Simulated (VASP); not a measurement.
# Neighbours in ErAs, shell by shell

ErAs in the cubic space group Fm3̄m; a = 5.646 Å. Cell and atoms were relaxed with LDA+U in VASP.

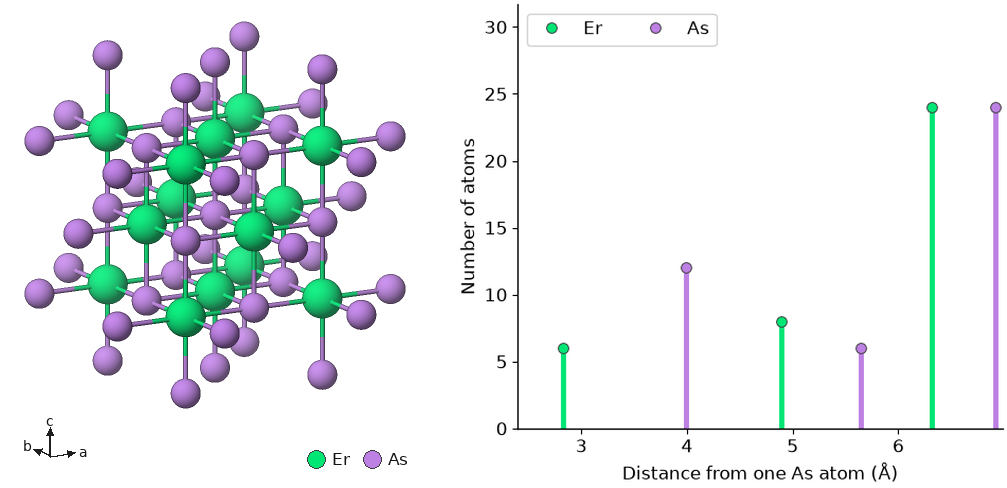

Counting outward from one As, the atoms come in shells: 6 Er at 2.82 Å, 12 As at 3.99 Å, 8 Er at 4.89 Å and 6 As at 5.65 Å. A pair distribution function has its peaks at these distances, each broadened by the atoms' motion. The nearest other As atoms lie 3.99 Å away, 1.41 times as far as the first shell.

```
distance (Å)  element  atoms
       2.823       Er      6
       3.993       As     12
       4.890       Er      8
       5.646       As      6
       6.313       Er     24
       6.915       As     24
```

The relaxed cell's volume is 4.4 % smaller than the measured one.

Measured cost: 12 min on 4 MPI ranks of AMD EPYC 7R43 (Zen 3), shared host (VASP, cell relaxation, LDA+U, spin-polarised, ErAs, 4 atoms, k-mesh 5×5×4, cutoff 460 eV).
